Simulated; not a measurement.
**HO (quartet): correlated methods under varied settings**

What do other methods and options give for HO (quartet) at this geometry, and how long do they take?

Program: an electronic-structure code, Gaussian basis. Level of theory: the settings change from run to run. These are calculated values, not measurements.

19 further runs of the same task are left out: 5 that didn't finish, 14 set aside as unsound or not needed. Runs told in other sessions of the task aren't counted.

### Step 1. The system

The geometry is a PBE0/def2-TZVPD stationary point (not a proven minimum) of the parent state, kept for this charge and spin.

2 atoms, charge 0, spin multiplicity 4.

Atoms are counted from 1 here; the program's logs count them from 0.

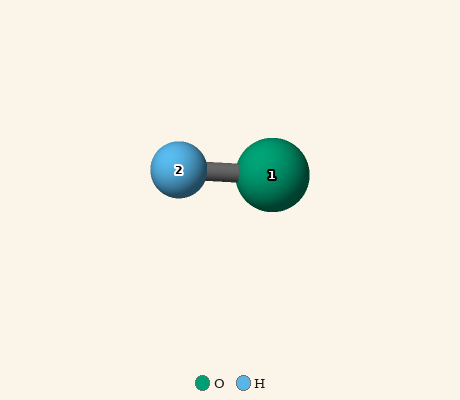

The geometry (oxygen teal, hydrogen blue); atoms are numbered from 1 in the order of the file.

### Step 2. MP2 on ROHF/def2-SVPD

in.yaml

```yaml
crystal:
  periodic: [false, false, false]
  atoms:
    - {symbol: O, position_ang: [0.000000, 0.000000, 0.000000]}
    - {symbol: H, position_ang: [0.000000, 0.000000, 1.006000]}
basis:
  gaussian: {orbitals: def2-SVPD, fitting: {mean_field: def2-universal-jkfit}}
magnetization: {spin_polarized: false, initial_magnetization: 3}
correlation: {method: mp2, electrons: valence}
```

Launch:

```console
$ dft run in.yaml --threads 1 --pin off --events-out ev --progress --plain --max-ram 2393MiB
```

Log:

```text
Functional definition: HF
  name "HF"
  cite "Fock, Z. Phys. 61, 126 (1930) doi:10.1007/BF01340294"
  parent pbe
  exchange = exact_x
  correlation = 0
95 factors; integrals over basis functions are off by at most 2.5e-1 eV
mean field evaluation 1: about -2041.7050 eV, gradient 2.0e1 eV
mean field evaluation 2: about -2043.1571 eV, gradient 1.0e1 eV
mean field evaluation 4: about -2043.4267 eV, gradient 3.0e-1 eV
mean field evaluation 8: about -2043.4274 eV, gradient 2.7e-6 eV
mean field -2043.42741205 eV, -75.0945723079 hartree, gradient 2.7e-6 eV, S^2 3.750000; 0 other end points of the search recorded, 0 dependent functions left out
1 core orbitals not correlated: weight in the atoms' cores, before any rotation towards them, 1.000 or more for the frozen orbitals, at most 0.000 for the correlated occupied ones
reference -2043.42741205 eV, -75.0945723079 hartree; 5, 2 occupied and 25, 28 virtual orbitals, 95 factors
second order -3.24082603 eV of doubles, -0.14163605 eV of singles
Total energy: -2046.80987412 eV, -75.2188754965 hartree
```

Run time: 0.09 s. Hardware: 1 thread of Intel Xeon at 2.80GHz, shared host.

### Step 3. MRCISD+Q(relaxed)(7,7)/aug-cc-pVDZ

in.yaml

```yaml
crystal:
  periodic: [false, false, false]
  atoms:
    - {symbol: O, position_ang: [0.000000, 0.000000, 0.000000]}
    - {symbol: H, position_ang: [0.000000, 0.000000, 1.006000]}
basis:
  gaussian: {orbitals: aug-cc-pVDZ}
magnetization: {spin_polarized: false, initial_magnetization: 3}
correlation: {method: fic_mrcisd_q_relaxed, electrons: valence, active_space: {window: {electrons: 7, orbitals: 7}}}
```

The command is unchanged.

Log, shortened:

```text
Functional definition: HF
  name "HF"
  cite "Fock, Z. Phys. 61, 126 (1930) doi:10.1007/BF01340294"
  parent pbe
[...]
302 factors; integrals over basis functions are off by at most 1.1e-3 eV
[...]
mean field -2045.64056750 eV, -75.1759042707 hartree, gradient 3.1e-6 eV, S^2 3.750000; 0 other end points of the search recorded, 0 dependent functions left out
reference -2045.64056750 eV, -75.1759042707 hartree; 6, 3 occupied and 26, 29 virtual orbitals, 302 factors
state -2046.65867086 eV, -75.2133188789 hartree
contracted CI cycle   1: correlation 0.00000000 eV, 0.0000000000 hartree, residual 1.85e1 eV
contracted CI cycle   2: correlation -2.83008662 eV, -0.1040037651 hartree, residual 3.16e0 eV
contracted CI cycle   3: correlation -2.91400792 eV, -0.1070878158 hartree, residual 1.07e0 eV
contracted CI cycle   4: correlation -2.92716817 eV, -0.1075714461 hartree, residual 3.65e-1 eV
contracted CI cycle   5: correlation -2.92956251 eV, -0.1076594365 hartree, residual 2.34e-1 eV
contracted CI cycle   6: correlation -2.93038846 eV, -0.1076897895 hartree, residual 1.25e-1 eV
contracted CI cycle   7: correlation -2.93063188 eV, -0.1076987353 hartree, residual 5.89e-2 eV
contracted CI cycle   8: correlation -2.93067775 eV, -0.1077004210 hartree, residual 2.48e-2 eV
contracted CI cycle   9: correlation -2.93068542 eV, -0.1077007028 hartree, residual 9.83e-3 eV
contracted CI cycle  10: correlation -2.93068651 eV, -0.1077007429 hartree, residual 3.93e-3 eV
contracted CI cycle  11: correlation -2.93068670 eV, -0.1077007497 hartree, residual 1.44e-3 eV
contracted CI cycle  12: correlation -2.93068672 eV, -0.1077007506 hartree, residual 5.61e-4 eV
state -2046.65867086 eV, -75.2133188789 hartree; corrected -2049.68458540 eV, -75.3245191873 hartree
Total energy: -2049.68458540 eV, -75.3245191873 hartree
```

Wall time 2.1 s (1 thread of Intel Xeon at 2.80GHz, shared host).

From the report: 151 determinants; active occupations 1.99, 1.98, 1.00, 1.00, 1.00, 0.02, 0.01.

### Step 4. CASCI(7,8)/cc-pVDZ

in.yaml

```yaml
crystal:
  periodic: [false, false, false]
  atoms:
    - {symbol: O, position_ang: [0.000000, 0.000000, 0.000000]}
    - {symbol: H, position_ang: [0.000000, 0.000000, 1.006000]}
basis:
  gaussian: {orbitals: cc-pVDZ}
magnetization: {spin_polarized: false, initial_magnetization: 3}
correlation: {active_space: {window: {electrons: 7, orbitals: 8}, fixed_orbitals: true, states: [{multiplicity: 4, weights: [0.5, 1]}], root: 0}}
output: {forces: true}
```

Launched as before.

Log, shortened:

```text
Functional definition: HF
  name "HF"
  cite "Fock, Z. Phys. 61, 126 (1930) doi:10.1007/BF01340294"
  parent pbe
[...]
276 factors; integrals over basis functions are off by at most 1.8e-7 eV
[...]
mean field -2044.95823067 eV, -75.1508288547 hartree, gradient 2.5e-6 eV, S^2 3.750000; 0 other end points of the search recorded, 0 dependent functions left out
reference -2044.95823067 eV, -75.1508288547 hartree; 6, 3 occupied and 13, 16 virtual orbitals, 276 factors
state -2045.81725898 eV, -75.1823975628 hartree
state -2042.50375373 eV, -75.0606284910 hartree
[...]
WARN: the results are in doubt because the space or a class takes a part of the degenerate orbitals at 28.1126 eV
Total energy: -2045.81725898 eV, -75.1823975628 hartree
Atom 0 at     0.000000     0.000000     0.000000 Å, force    -0.000000    -0.000000    -9.237182 eV/Å
Atom 1 at     0.000000     0.000000     1.006000 Å, force     0.000000     0.000000     9.237182 eV/Å
Dipole moment:     0.000000     0.000000    -0.533284 e Å
In doubt: the space or a class takes a part of the degenerate orbitals at 28.1126 eV
```

It took 0.21 s on 1 thread of Intel Xeon at 2.80GHz, shared host.

From the report: 442 determinants; active occupations (of the averaged states) 1.99, 1.66, 1.33, 1.00, 1.00, 0.01, 0.01, 0.00. Mind the lines of doubt at the end of the log.

### Step 5. HF (UHF)/cc-pVTZ

in.yaml

```yaml
crystal:
  periodic: [false, false, false]
  atoms:
    - {symbol: O, position_ang: [0.000000, 0.000000, 0.000000]}
    - {symbol: H, position_ang: [0.000000, 0.000000, 1.006000]}
basis:
  gaussian: {orbitals: cc-pVTZ}
magnetization: {spin_polarized: true, initial_magnetization: 3}
hamiltonian: {xc: hf}
scf: {lower_state_search: off}
output: {forces: true, orbitals: {seedname: orbitals}}
```

Launched as before.

Log, shortened:

```text
Functional definition: HF
  name "HF"
  cite "Fock, Z. Phys. 61, 126 (1930) doi:10.1007/BF01340294"
  parent pbe
[...]
276 factors; their error is unknown
[...]
mean field -2045.98753743 eV, -75.1886551802 hartree, gradient 1.5e-6 eV, S^2 3.758697; 0 other end points of the search recorded, 0 dependent functions left out
[...]
reference -2045.98753743 eV, -75.1886551802 hartree; 6, 3 occupied and 38, 41 virtual orbitals, 276 factors
Total energy: -2045.98753743 eV, -75.1886551802 hartree
Atom 0 at     0.000000     0.000000     0.000000 Å, force    -0.000000    -0.000000    -7.772980 eV/Å
Atom 1 at     0.000000     0.000000     1.006000 Å, force     0.000000     0.000000     7.772980 eV/Å
Dipole moment:     0.000000    -0.000000    -0.571935 e Å
Checks for a lower state left out: stability, starts, cluster_reference, orbital_swaps, neighbouring_geometries, increment
```

It took 0.12 s on 1 thread of Intel Xeon at 2.80GHz, shared host.

From the report: ⟨S²⟩ of the determinant 3.759 (pure quartet: 3.75).

### Step 6. CCSD on ROHF/cc-pVTZ

in.yaml

```yaml
crystal:
  periodic: [false, false, false]
  atoms:
    - {symbol: O, position_ang: [0.000000, 0.000000, 0.000000]}
    - {symbol: H, position_ang: [0.000000, 0.000000, 1.006000]}
basis:
  gaussian: {orbitals: cc-pVTZ}
magnetization: {spin_polarized: false, initial_magnetization: 3}
correlation: {method: ccsd, electrons: outside_noble_gas}
accuracy: high
scf: {lower_state_search: light}
```

Launched as before.

Log, shortened:

```text
Functional definition: HF
  name "HF"
  cite "Fock, Z. Phys. 61, 126 (1930) doi:10.1007/BF01340294"
  parent pbe
[...]
590 factors; integrals over basis functions are off by at most 3.0e-9 eV
[...]
mean field -2045.77481178 eV, -75.1808376571 hartree, gradient 2.6e-8 eV, S^2 3.750000; 1 other end points of the search recorded, 0 dependent functions left out
determinant -2045.77481178 eV, -75.1808376571 hartree, with singles and doubles -2050.63748553 eV, -75.3595376212 hartree
determinant -2042.56629399 eV, -75.0629268028 hartree, with singles and doubles -2047.40547244 eV, -75.2407633310 hartree
1 core orbitals not correlated: weight in the atoms' cores, before any rotation towards them, 1.000 or more for the frozen orbitals, at most 0.000 for the correlated occupied ones
reference -2045.77481178 eV, -75.1808376571 hartree; 5, 2 occupied and 38, 41 virtual orbitals, 590 factors
second order -4.24728349 eV of doubles, -0.14621475 eV of singles
cycle   1  -4.83741179 eV  change   -6.3e-1 eV  update   1.2e-2
[...]
cycle  17  -4.85364510 eV  change   3.1e-10 eV  update  2.1e-10
Total energy: -2050.62845689 eV, -75.3592058247 hartree
```

Wall time 1.3 s (1 thread of Intel Xeon at 2.80GHz, shared host).

From the report: correlation -4.8536 eV; T1 0.014; largest double amplitude 0.03.

### Step 7. NEVPT4(SD)(5,7)/def2-mTZVP

in.yaml

```yaml
crystal:
  periodic: [false, false, false]
  atoms:
    - {symbol: O, position_ang: [0.000000, 0.000000, 0.000000]}
    - {symbol: H, position_ang: [0.000000, 0.000000, 1.006000]}
basis:
  gaussian: {orbitals: def2-mTZVP}
magnetization: {spin_polarized: false, initial_magnetization: 3}
correlation: {method: fic_nevpt4_sd, electrons: all, active_space: {window: {electrons: 5, orbitals: 7}, states: [{multiplicity: 4, weights: [1, 1, 1, 1]}], root: 1}}
```

Launched as before.

Log, shortened:

```text
Functional definition: HF
  name "HF"
  cite "Fock, Z. Phys. 61, 126 (1930) doi:10.1007/BF01340294"
  parent pbe
[...]
383 factors; integrals over basis functions are off by at most 2.2e-7 eV
[...]
mean field -2045.83575108 eV, -75.1830771349 hartree, gradient 2.2e-6 eV, S^2 3.750000; 0 other end points of the search recorded, 0 dependent functions left out
reference -2045.83575108 eV, -75.1830771349 hartree; 6, 3 occupied and 21, 24 virtual orbitals, 383 factors
state -2046.27784904 eV, -75.1993239353 hartree
state -2043.14047941 eV, -75.0840277278 hartree
state -2042.94993561 eV, -75.0770253723 hartree
state -2039.09767291 eV, -74.9354573294 hartree
state -2046.27784904 eV, -75.1993239353 hartree; corrected -2050.14787384 eV, -75.3415447235 hartree
state -2043.14047941 eV, -75.0840277278 hartree; corrected -2046.88231881 eV, -75.2215377897 hartree
state -2042.94993561 eV, -75.0770253723 hartree; corrected -2046.89272320 eV, -75.2219201437 hartree
state -2039.09767291 eV, -74.9354573294 hartree; corrected -2043.15160947 eV, -75.0844367501 hartree
Total energy: -2046.88231881 eV, -75.2215377897 hartree
```

It took 4.2 s on 1 thread of Intel Xeon at 2.80GHz, shared host.

From the report: 245 determinants; active occupations (of the averaged states) 1.49, 1.25, 1.24, 0.75, 0.25, 0.01, 0.01.

### Step 8. BCCD(T) on UHF/def2-mTZVP

in.yaml

```yaml
crystal:
  periodic: [false, false, false]
  atoms:
    - {symbol: O, position_ang: [0.000000, 0.000000, 0.000000]}
    - {symbol: H, position_ang: [0.000000, 0.000000, 1.006000]}
basis:
  gaussian: {orbitals: def2-mTZVP}
magnetization: {spin_polarized: true, initial_magnetization: 3}
correlation: {method: bccd_t, electrons: valence}
accuracy: high
```

Launched as before.

Log, shortened:

```text
Functional definition: HF
  name "HF"
  cite "Fock, Z. Phys. 61, 126 (1930) doi:10.1007/BF01340294"
  parent pbe
[...]
415 factors; integrals over basis functions are off by at most 3.8e-9 eV
[...]
mean field -2046.03076409 eV, -75.1902437308 hartree, gradient 2.7e-8 eV, S^2 3.758677; 1 other end points of the search recorded, 0 dependent functions left out
determinant -2046.03076409 eV, -75.1902437308 hartree, with singles and doubles -2049.63876758 eV, -75.3228354137 hartree
determinant -2042.71946249 eV, -75.0685556415 hartree, with singles and doubles -2046.37149109 eV, -75.2027652172 hartree
1 core orbitals not correlated: weight in the atoms' cores, before any rotation towards them, 1.000 or more for the frozen orbitals, at most 0.000 for the correlated occupied ones
reference -2046.03076409 eV, -75.1902437308 hartree; 5, 2 occupied and 21, 24 virtual orbitals, 415 factors
second order -3.15572753 eV of doubles, -0.00000000 eV of singles
cycle   1  -3.62386466 eV  change   -1.8e-1 eV  update   1.5e-2
[...]
cycle  17  -3.64099287 eV  change  -7.7e-11 eV  update  7.7e-10
perturbative correction -0.05555488 eV, -0.0020416041 hartree
Total energy: -2049.72731184 eV, -75.3260893550 hartree
```

Wall time 0.84 s (1 thread of Intel Xeon at 2.80GHz, shared host).

From the report: ⟨S²⟩ of the determinant 3.759 (pure quartet: 3.75); correlation -3.6965 eV; largest double amplitude 0.03.

### Step 9. NEVPT4(SD)(3,5)/6-31++G**

in.yaml

```yaml
crystal:
  periodic: [false, false, false]
  atoms:
    - {symbol: O, position_ang: [0.000000, 0.000000, 0.000000]}
    - {symbol: H, position_ang: [0.000000, 0.000000, 1.006000]}
basis:
  gaussian: {orbitals: "6-31++G**"}
magnetization: {spin_polarized: false, initial_magnetization: 3}
hamiltonian: {pseudopotentials: {relativity: none}}
correlation: {method: fic_nevpt4_sd, electrons: outside_noble_gas, active_space: {window: {electrons: 3, orbitals: 5}}}
```

Same command.

Log:

```text
Functional definition: HF
  name "HF"
  cite "Fock, Z. Phys. 61, 126 (1930) doi:10.1007/BF01340294"
  parent pbe
  exchange = exact_x
  correlation = 0
224 factors; integrals over basis functions are off by at most 6.0e-4 eV
mean field evaluation 1: about -2043.3714 eV, gradient 2.1e1 eV
mean field evaluation 2: about -2043.3726 eV, gradient 2.2e1 eV
mean field evaluation 4: about -2045.3685 eV, gradient 1.5e0 eV
mean field evaluation 8: about -2045.3839 eV, gradient 1.2e-1 eV
mean field evaluation 16: about -2045.3744 eV, gradient 5.9e-1 eV
mean field -2045.38407983 eV, -75.1664785225 hartree, gradient 3.4e-6 eV, S^2 3.750000; 1 other end points of the search recorded, 0 dependent functions left out
reference -2045.38407983 eV, -75.1664785225 hartree; 6, 3 occupied and 19, 22 virtual orbitals, 224 factors
state -2045.48056482 eV, -75.1700242808 hartree
state -2045.48056482 eV, -75.1700242808 hartree; corrected -2049.00147567 eV, -75.2994153677 hartree
Total energy: -2049.00147567 eV, -75.2994153677 hartree
```

Wall time 0.69 s (1 thread of Intel Xeon at 2.80GHz, shared host).

From the report: 4 determinants; active occupations 1.00, 1.00, 1.00, 0.00, 0.00.

### Step 10. BCCD(T) on UHF/6-31G

in.yaml

```yaml
crystal:
  periodic: [false, false, false]
  atoms:
    - {symbol: O, position_ang: [0.000000, 0.000000, 0.000000]}
    - {symbol: H, position_ang: [0.000000, 0.000000, 1.006000]}
basis:
  gaussian: {orbitals: 6-31G}
magnetization: {spin_polarized: true, initial_magnetization: 3}
correlation: {method: bccd_t, electrons: outside_noble_gas}
accuracy: high
```

The command is unchanged.

Log, shortened:

```text
Functional definition: HF
  name "HF"
  cite "Fock, Z. Phys. 61, 126 (1930) doi:10.1007/BF01340294"
  parent pbe
[...]
171 factors; integrals over basis functions are off by at most 2.7e-9 eV
[...]
mean field -2044.18091312 eV, -75.1222629616 hartree, gradient 6.6e-8 eV, S^2 3.755523; 1 other end points of the search recorded, 0 dependent functions left out
determinant -2044.18091312 eV, -75.1222629616 hartree, with singles and doubles -2045.87449290 eV, -75.1845008706 hartree
determinant -2041.20568412 eV, -75.0129253126 hartree, with singles and doubles -2042.87254027 eV, -75.0741811463 hartree
1 core orbitals not correlated: weight in the atoms' cores, before any rotation towards them, 1.000 or more for the frozen orbitals, at most 0.000 for the correlated occupied ones
reference -2044.18091312 eV, -75.1222629616 hartree; 5, 2 occupied and 5, 8 virtual orbitals, 171 factors
second order -1.43427755 eV of doubles, -0.00000000 eV of singles
cycle   1  -1.69216410 eV  change    1.4e-3 eV  update   2.1e-3
[...]
cycle  14  -1.69108229 eV  change  -3.8e-10 eV  update  2.6e-10
perturbative correction -0.01468523 eV, -0.0005396721 hartree
Total energy: -2045.88668063 eV, -75.1849487615 hartree
```

Run time: 0.36 s. Hardware: 1 thread of Intel Xeon at 2.80GHz, shared host.

From the report: ⟨S²⟩ of the determinant 3.756 (pure quartet: 3.75); correlation -1.7058 eV; largest double amplitude 0.05.

### Step 11. All runs side by side

 † marks a result that the program doubts.

| level | correlated | functions | energy (eV) | time |
| --- | --- | --- | --- | --- |
| MP2 on ROHF/def2-SVPD | valence | 31 | -2046.8099 | 0.09 s |
| MRCISD+Q(relaxed)(7,7)/aug-cc-pVDZ | valence | 32 | -2049.6846 | 2.1 s |
| CASCI(7,8)/cc-pVDZ (lowest root of an average) † |  | 19 | -2045.8173 | 0.21 s |
| HF (UHF)/cc-pVTZ |  | 44 | -2045.9875 | 0.12 s |
| CCSD on ROHF/cc-pVTZ | outside noble gas | 44 | -2050.6285 | 1.3 s |
| NEVPT4(SD)(5,7)/def2-mTZVP (excited root 1 of an average) | all | 27 | -2046.8823 | 4.2 s |
| BCCD(T) on UHF/def2-mTZVP | valence | 27 | -2049.7273 | 0.84 s |
| NEVPT4(SD)(3,5)/6-31++G** | outside noble gas | 25 | -2049.0015 | 0.69 s |
| BCCD(T) on UHF/6-31G | outside noble gas | 11 | -2045.8867 | 0.36 s |

### Step 12. Outcome

| quantity | value |
| --- | --- |
| runs | 9 |
| quickest | MP2 on ROHF/def2-SVPD, 0.09 s |
| slowest | NEVPT4(SD)(5,7)/def2-mTZVP (excited root 1 of an average), 4.2 s |

Total energies in different bases, with other cores or another treatment of relativity can't be set against each other. NEVPT4(SD)(5,7)/def2-mTZVP (excited root 1 of an average) took 46 times as long as MP2 on ROHF/def2-SVPD; the jobs differ in more than the method.
